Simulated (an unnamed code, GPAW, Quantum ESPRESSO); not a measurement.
# Angle-resolved view of monolayer T-VS2, part 3 of 6

Wanted: the bands by layer, the work function or ionisation potential, and valence spectra of monolayer T-VS2.

unnamed code, Quantum ESPRESSO 7.5 and GPAW 26.7.0; DFT, PBEsol, plane-wave PAW, default files, scalar-relativistic (the session's first sound run).

So far, work function, upper face (eV): step 3 (relaxing the atoms) 5.62; step 4 (bands by layer) 5.62.

## Step 5: The same cell in Quantum ESPRESSO

This step: DFT, PBEsol, plane waves, ultrasoft GBRV pseudopotentials, scalar-relativistic (Quantum ESPRESSO 7.5).

The main run's cell is run in Quantum ESPRESSO, with other potentials, to see which digits hang on the program.

The input, scf.in:

```
&control
  calculation = 'scf'
  prefix = 'pes'
  outdir = './tmp'
  pseudo_dir = './pp'
  tprnfor = .true.
/
&system
  ibrav = 0
  nat = 3
  ntyp = 2
  ecutwfc = 40.0
  ecutrho = 200.0
  occupations = 'smearing'
  nbnd = 21
  smearing = 'fd'
  degauss = 0.00367
  nspin = 2
  starting_magnetization(2) = 0.154
/
&electrons
  conv_thr = 1.8e-08
  mixing_beta = 0.3
  electron_maxstep = 120
  mixing_mode = 'local-TF'
/
ATOMIC_SPECIES
S 32.0600 s_pbesol_v1.4.uspp.F.UPF
V 50.9415 v_pbesol_v1.4.uspp.F.UPF
CELL_PARAMETERS angstrom
 3.264513223 0.000000000 0.000000000
 1.632254186 2.827174616 0.000000000
 0.000000000 0.000000000 17.849477930
ATOMIC_POSITIONS crystal
S 0.777374790 0.559444426 0.579105297
V 0.444038951 0.226129449 0.500000000
S 0.110703112 0.892814473 0.420894703
K_POINTS automatic
12 12 1 0 0 0
```

Run with:

```sh
$ OMP_NUM_THREADS=1 mpirun -n 4 pw.x -nk 4 -in scf.in > scf.out
```

The program printed:

```text
Program PWSCF v.7.5 starts

     This program is part of the open-source Quantum ESPRESSO suite
     for quantum simulation of materials; please cite
         "P. Giannozzi et al., J. Phys.:Condens. Matter 21 395502 (2009);
         "P. Giannozzi et al., J. Phys.:Condens. Matter 29 465901 (2017);
         "P. Giannozzi et al., J. Chem. Phys. 152 154105 (2020);
          URL
     in publications or presentations arising from this work. More details at

     Parallel version (MPI & OpenMP), running on       4 processor cores
     Number of MPI processes:                 4
     Threads/MPI process:                     1

     MPI processes distributed on     1 nodes
     16629 MiB available memory on the printing compute node when the environment starts

     Current dimensions of program PWSCF are:
     Max number of different atomic species (ntypx) = 10
     Max number of k-points (npk) =  40000
     Max angular momentum in pseudopotentials (lmaxx) =  4

     K-points division:     npool     =       4
     Subspace diagonalization in iterative solution of the eigenvalue problem:
     a serial algorithm will be used

     G-vector sticks info
     --------------------
     sticks:   dense  smooth     PW     G-vecs:    dense   smooth      PW
     Sum         517     421    139                53023    38175    7175

     Using Slab Decomposition

     bravais-lattice index     =            0
     lattice parameter (alat)  =       6.1690  a.u.
     unit-cell volume          =    1111.7143 (a.u.)^3
     number of atoms/cell      =            3
     number of atomic types    =            2
     number of electrons       =        25.00
     number of Kohn-Sham states=           21
     kinetic-energy cutoff     =      40.0000  Ry
     charge density cutoff     =     200.0000  Ry
     scf convergence threshold =      1.8E-08
     mixing beta               =       0.3000
     number of iterations used =            8  local-TF  mixing
     Exchange-correlation= SLA  PW   PSX  PSC
                           (   1   4  10   8   0   0   0)

     celldm(1)=   6.169036  celldm(2)=   0.000000  celldm(3)=   0.000000
     celldm(4)=   0.000000  celldm(5)=   0.000000  celldm(6)=   0.000000

     crystal axes: (cart. coord. in units of alat)
               a(1) = (   1.000000   0.000000   0.000000 )
               a(2) = (   0.499999   0.866033   0.000000 )
               a(3) = (   0.000000   0.000000   5.467730 )

     reciprocal axes: (cart. coord. in units 2 pi/alat)
               b(1) = (  1.000000 -0.577345  0.000000 )
               b(2) = (  0.000000  1.154691  0.000000 )
               b(3) = (  0.000000  0.000000  0.182891 )

     PseudoPot. # 1 for S  read from file:
     ./pp/s_pbesol_v1.4.uspp.F.UPF
     Pseudo is Ultrasoft + core correction, Zval =  6.0
     Generated by new atomic code, or converted to UPF format
     Using radial grid of  907 points,  6 beta functions with:
                l(1) =   0
                l(2) =   0
                l(3) =   1
                l(4) =   1
                l(5) =   2
                l(6) =   2
     Q(r) pseudized with  8 coefficients,  rinner =    1.300   1.300   1.300
                                                       1.300   1.300

     PseudoPot. # 2 for V  read from file:
     ./pp/v_pbesol_v1.4.uspp.F.UPF
     Pseudo is Ultrasoft + core correction, Zval = 13.0
     Generated by new atomic code, or converted to UPF format
     Using radial grid of  853 points,  6 beta functions with:
                l(1) =   0
                l(2) =   0
                l(3) =   1
                l(4) =   1
                l(5) =   2
                l(6) =   2
     Q(r) pseudized with  8 coefficients,  rinner =    1.100   1.100   1.100
                                                       1.100   1.100

     atomic species   valence    mass     pseudopotential
     S                 6.00    32.06000     S ( 1.00)
     V                13.00    50.94150     V ( 1.00)

     Starting magnetic structure
     atomic species   magnetization
     S               0.000
     V               0.154

     No symmetry found

   Cartesian axes

     site n.     atom                  positions (alat units)
         1        S      tau(   1) = (   1.0570966   0.4844971   3.1663916  )
         2        V      tau(   2) = (   0.5571035   0.1958355   2.7338652  )
         3        S      tau(   3) = (   0.5571097   0.7732064   2.3013387  )

     number of k points=    74  Fermi-Dirac smearing, width (Ry)=  0.0037
                       cart. coord. in units 2pi/alat
        k(    1) = (   0.0000000   0.0000000   0.0000000), wk =   0.0069444
        k(    2) = (   0.0000000   0.0962243   0.0000000), wk =   0.0138889
        k(    3) = (   0.0000000   0.1924485   0.0000000), wk =   0.0138889
        k(    4) = (   0.0000000   0.2886728   0.0000000), wk =   0.0138889
        k(    5) = (   0.0000000   0.3848970   0.0000000), wk =   0.0138889
        k(    6) = (   0.0000000   0.4811213   0.0000000), wk =   0.0138889
        k(    7) = (   0.0000000  -0.5773455   0.0000000), wk =   0.0069444
        k(    8) = (   0.0833333  -0.0481121   0.0000000), wk =   0.0138889
        k(    9) = (   0.0833333   0.0481122   0.0000000), wk =   0.0138889
        k(   10) = (   0.0833333   0.1443365   0.0000000), wk =   0.0138889
        k(   11) = (   0.0833333   0.2405607   0.0000000), wk =   0.0138889
        k(   12) = (   0.0833333   0.3367850   0.0000000), wk =   0.0138889
        k(   13) = (   0.0833333   0.4330092   0.0000000), wk =   0.0138889
        k(   14) = (   0.0833333  -0.6254576   0.0000000), wk =   0.0138889
        k(   15) = (   0.0833333  -0.5292333   0.0000000), wk =   0.0138889
        k(   16) = (   0.0833333  -0.4330091   0.0000000), wk =   0.0138889
[...]
k(   67) = (   0.4166667  -0.3367845   0.0000000), wk =   0.0138889
        k(   68) = (  -0.5000000   0.2886723   0.0000000), wk =   0.0069444
        k(   69) = (  -0.5000000   0.3848966   0.0000000), wk =   0.0138889
        k(   70) = (  -0.5000000   0.4811208   0.0000000), wk =   0.0138889
        k(   71) = (  -0.5000000   0.5773451   0.0000000), wk =   0.0138889
        k(   72) = (  -0.5000000   0.6735693   0.0000000), wk =   0.0138889
        k(   73) = (  -0.5000000   0.7697936   0.0000000), wk =   0.0138889
        k(   74) = (  -0.5000000  -0.2886732   0.0000000), wk =   0.0069444

     Dense  grid:    53023 G-vectors     FFT dimensions: (  27,  27, 160)

     Smooth grid:    38175 G-vectors     FFT dimensions: (  25,  25, 135)

[...]
absolute magnetization    =     0.85 Bohr mag/cell

     iteration #  8     ecut=    40.00 Ry     beta= 0.30
     Davidson diagonalization with overlap
     ethr =  3.26E-06,  avg # of iterations =  8.3

     negative rho (up, down):  8.969E-04 1.595E-03

     total energy              =    -193.19965739 Ry
     estimated scf accuracy    <       0.00035788 Ry

     total magnetization       =     0.59 Bohr mag/cell
     absolute magnetization    =     0.75 Bohr mag/cell

     iteration #  9     ecut=    40.00 Ry     beta= 0.30
     Davidson diagonalization with overlap
     ethr =  1.43E-06,  avg # of iterations =  5.6

     negative rho (up, down):  2.212E-03 2.864E-03

     total energy              =    -193.19981491 Ry
     estimated scf accuracy    <       0.00017388 Ry

     total magnetization       =     0.54 Bohr mag/cell
     absolute magnetization    =     0.70 Bohr mag/cell

     iteration # 10     ecut=    40.00 Ry     beta= 0.30
     Davidson diagonalization with overlap
     ethr =  6.96E-07,  avg # of iterations =  6.0

     negative rho (up, down):  1.666E-03 2.271E-03

     total energy              =    -193.19981626 Ry
     estimated scf accuracy    <       0.00007843 Ry

     total magnetization       =     0.53 Bohr mag/cell
     absolute magnetization    =     0.68 Bohr mag/cell

     iteration # 11     ecut=    40.00 Ry     beta= 0.30
     Davidson diagonalization with overlap
     ethr =  3.14E-07,  avg # of iterations =  2.3

     negative rho (up, down):  1.033E-03 1.609E-03

     total energy              =    -193.19983287 Ry
     estimated scf accuracy    <       0.00002225 Ry

     total magnetization       =     0.53 Bohr mag/cell
     absolute magnetization    =     0.68 Bohr mag/cell

     iteration # 12     ecut=    40.00 Ry     beta= 0.30
     Davidson diagonalization with overlap
     ethr =  8.90E-08,  avg # of iterations =  8.1

     negative rho (up, down):  1.015E-03 1.597E-03

     total energy              =    -193.19983555 Ry
     estimated scf accuracy    <       0.00000122 Ry

     total magnetization       =     0.53 Bohr mag/cell
     absolute magnetization    =     0.68 Bohr mag/cell

     iteration # 13     ecut=    40.00 Ry     beta= 0.30
     Davidson diagonalization with overlap
     ethr =  4.89E-09,  avg # of iterations =  2.0

     negative rho (up, down):  9.248E-04 1.524E-03

     total energy              =    -193.19983856 Ry
     estimated scf accuracy    <       0.00000089 Ry

     total magnetization       =     0.53 Bohr mag/cell
     absolute magnetization    =     0.68 Bohr mag/cell

     iteration # 14     ecut=    40.00 Ry     beta= 0.30
     Davidson diagonalization with overlap
     ethr =  3.55E-09,  avg # of iterations =  5.2

     negative rho (up, down):  9.175E-04 1.518E-03

     total energy              =    -193.19983961 Ry
     estimated scf accuracy    <       0.00000044 Ry

     total magnetization       =     0.53 Bohr mag/cell
     absolute magnetization    =     0.68 Bohr mag/cell

     iteration # 15     ecut=    40.00 Ry     beta= 0.30
     Davidson diagonalization with overlap
     ethr =  1.77E-09,  avg # of iterations =  1.4

     negative rho (up, down):  9.195E-04 1.524E-03

     total energy              =    -193.19983984 Ry
     estimated scf accuracy    <       0.00000040 Ry

     total magnetization       =     0.53 Bohr mag/cell
     absolute magnetization    =     0.69 Bohr mag/cell

     iteration # 16     ecut=    40.00 Ry     beta= 0.30
     Davidson diagonalization with overlap
     ethr =  1.59E-09,  avg # of iterations =  1.4

     negative rho (up, down):  9.110E-04 1.536E-03

     total energy              =    -193.19983419 Ry
     estimated scf accuracy    <       0.00000035 Ry

     total magnetization       =     0.54 Bohr mag/cell
     absolute magnetization    =     0.69 Bohr mag/cell

     iteration # 17     ecut=    40.00 Ry     beta= 0.30
     Davidson diagonalization with overlap
     ethr =  1.39E-09,  avg # of iterations =  3.8

     negative rho (up, down):  9.004E-04 1.541E-03

     total energy              =    -193.19984185 Ry
     estimated scf accuracy    <       0.00000018 Ry

     total magnetization       =     0.56 Bohr mag/cell
     absolute magnetization    =     0.71 Bohr mag/cell

     iteration # 18     ecut=    40.00 Ry     beta= 0.30
     Davidson diagonalization with overlap
     ethr =  7.35E-10,  avg # of iterations =  3.2

     negative rho (up, down):  9.018E-04 1.549E-03

     total energy              =    -193.19984386 Ry
     estimated scf accuracy    <       0.00000008 Ry

     total magnetization       =     0.57 Bohr mag/cell
     absolute magnetization    =     0.73 Bohr mag/cell

     iteration # 19     ecut=    40.00 Ry     beta= 0.30
     Davidson diagonalization with overlap
     ethr =  3.04E-10,  avg # of iterations =  3.5

     negative rho (up, down):  8.923E-04 1.546E-03

     total energy              =    -193.19984437 Ry
     estimated scf accuracy    <       0.00000003 Ry

     total magnetization       =     0.57 Bohr mag/cell
     absolute magnetization    =     0.73 Bohr mag/cell

     iteration # 20     ecut=    40.00 Ry     beta= 0.30
     Davidson diagonalization with overlap
     ethr =  1.15E-10,  avg # of iterations =  3.4

     negative rho (up, down):  8.894E-04 1.543E-03

     Magnetic moment per site  (integrated on atomic sphere of radius R)
     atom   1 (R=0.298)  charge=  3.9486  magn= -0.0254
     atom   2 (R=0.298)  charge= 10.6673  magn=  0.5212
     atom   3 (R=0.298)  charge=  3.9485  magn= -0.0254

     End of self-consistent calculation

     Number of k-points >= 100: set verbosity='high' to print the bands.

     the Fermi energy is    -1.0074 ev

!    total energy              =    -193.19984469 Ry
     estimated scf accuracy    <          5.8E-09 Ry
     smearing contrib. (-TS)   =      -0.00125541 Ry
     internal energy E=F+TS    =    -193.19858928 Ry

     The total energy is F=E-TS. E is the sum of the following terms:
     one-electron contribution =    -896.97737300 Ry
     hartree contribution      =     448.49035304 Ry
     xc contribution           =     -36.08351326 Ry
     ewald contribution        =     291.37194394 Ry

     total magnetization       =     0.57 Bohr mag/cell
     absolute magnetization    =     0.74 Bohr mag/cell

     convergence has been achieved in  20 iterations

     negative rho (up, down):  8.894E-04 1.543E-03

     Forces acting on atoms (cartesian axes, Ry/au):

     atom    1 type  1   force =     0.00000146    0.00000226    0.00153808
     atom    2 type  2   force =     0.00001047    0.00002254   -0.00000004
     atom    3 type  1   force =    -0.00001193   -0.00002480   -0.00153804

     Total force =     0.002175     Total SCF correction =     0.000029

     XML data file, charge density, pseudopotentials, collected wavefunctions

     Called by init_run:

     Called by electrons:

     Called by c_bands:

     Called by *egterg:

     Called by h_psi:

     General routines

     Parallel routines

=------------------------------------------------------------------------------=
   JOB DONE.
=------------------------------------------------------------------------------=
```

Numbers from this step:

| Quantity | Value |
| --- | --- |
| free energy | -2628.6178 eV |
| Fermi energy | -1.007 eV |
| absolute magnetization | 0.74 μB |
| magnetization | 0.57 μB |
| site moments | -0.0254, 0.5212, -0.0254 μB |

The cell carries a net spin moment of 0.57 μB and an absolute one of 0.74 μB.

## Step 6: Quantum ESPRESSO: planar potential

pp.x writes the bare plus Hartree potential and average.x takes its planar mean, whose flat part in the vacuum is the vacuum level.

The input, pp.in:

```
&inputpp
  prefix = 'pes'
  outdir = './tmp'
  filplot = 'v.dat'
  plot_num = 11
/
```

The input, average.in:

```
1
v.dat
1.0
400
3
3.779
```

Run with:

```sh
$ OMP_NUM_THREADS=1 pp.x -in pp.in > pp.out
$ OMP_NUM_THREADS=1 average.x < average.in > average.out
```

The program printed:

```text
[banner, memory and clock lines left out]
Program POST-PROC v.7.5 starts

          URL

     ./tmp/pes.save/

     IMPORTANT: XC functional enforced from input :
     Exchange-correlation= PBESOL
                           (   1   4  10   8   0   0   0)
     Any further DFT definition will be discarded
     Please, verify this is what you really want

     G-vector sticks info

     negative rho (up, down):  8.894E-04 1.543E-03

     Calling punch_plot, plot_num =  11
     Writing data to file  v.dat
     Message from routine chdens:
     namelist plot not found or invalid, exiting

Note: The following floating-point exceptions are signalling: IEEE_DENORMAL
```

Hardware: 1 MPI rank.

This step gave:

| Property | Result |
| --- | --- |
| work function, upper face | 5.614 eV |
| work function, lower face | 5.614 eV |

From the Fermi level. Table of planar mean, electrostatic potential by z:

```csv
z (Å),"planar mean, electrostatic potential (eV)"
0,5.61
2,5.61
4,5.61
6,5.22
8,-7.57
10,-9.97
12,5.37
14,5.61
16,5.61
```

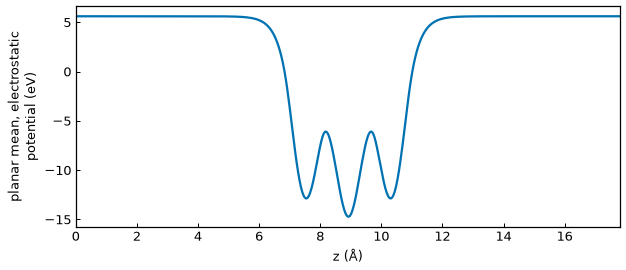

Planar mean, electrostatic potential, plotted against z.

(Part 3 of 6 ends here.)

[Logs are printed without paths, hosts, clocks, repeated set-up lines and the standing remarks that a program may print on its own settings, such as how far it seeks lower states.]

[Hosts, paths, dates, database ids (printed as entryN), source tags and the programs' standing remarks are cut or masked in the printed files.]

[Maps of the electrostatic potential energy from the unnamed code leave out the sawtooth potential of an applied field or a dipole correction, so their vacuum need not be flat; work functions include it.]
